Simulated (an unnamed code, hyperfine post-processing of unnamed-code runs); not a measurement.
# NaGdS2: isotropic lines and sites in a paramagnetic 23Na spectrum

Calculated values: DFT, PBEsol+U, plane-wave PAW, default files (PAW set soft_2), collinear spin, scalar-relativistic (unnamed code), contact and point-dipole shifts scaled to 330 K with Θ = 0 K (a pure Curie law); spin-only moments, above the ordering temperature.

```
Gd S Na
1.0
    -2.00690    3.47605    0.00000
    -8.02760    0.00000    0.00000
    -2.00690    1.15868    6.62600
Gd S Na
2 4 2
Cartesian
  -4.0138 2.3174 3.3130
  -8.0276 2.3174 3.3130
  -2.0068 1.1588 1.8045
  -6.0206 1.1588 1.8045
  -6.0208 3.4760 4.8215
  -10.0346 3.4760 4.8215
  0.0000 0.0000 0.0000
  -4.0138 0.0000 0.0000
```

23Na MAS at 11.7 T (131.8 MHz), 60 kHz, 330 K; contact and dipolar shift alone, no orbital or quadrupolar part; lines under 1.5 % of the strongest are left out. Lines of the NMR spectrum (strongest = 100):

```tsv
position (ppm)	intensity
-3805.8	4.4
-3350.7	22
-2895.6	81
-2440.5	100
-1985.5	57
-1530.4	24
-1075.3	32
-620.2	39
-165.2	19
289.9	39
745.0	26
1200.1	16
1655.2	6.4
2110.2	2.2
```

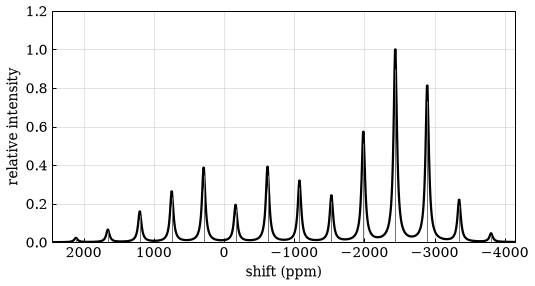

The NMR spectrum, broadened with Lorentzians of width 57 ppm; bars mark the lines.

**Question.** Which lines are isotropic ones rather than spinning sidebands, and which Na atoms give them?

Sidebands are spaced by 455 ppm (the spinning rate over the resonance of 131.8 MHz). An isotropic line need not be the tallest: it is the area-weighted centre of its own family of sidebands, and the one that stays put when the rate is changed. Isotropic shifts: -1530 ppm for atom 7 and the 1 atom equivalent to it (12 Gd through links of 90° (12) and 175° (6)), reduced anisotropy 3125 ppm.

The run (unnamed code, SCF and fields at the nuclei, PBEsol+U, spin-polarised, NaGdS2, 8 atoms, k-mesh 6×6×6, cutoff 420 eV) took 54 s on 4 threads of Arm Neoverse N1, shared host.

[Logs are printed without paths, hosts, clocks, repeated set-up lines and the standing remarks that a program may print on its own settings, such as how far it seeks lower states.]

[Hosts, paths, dates, database ids (printed as entryN), source tags and the programs' standing remarks are cut or masked in the printed files.]
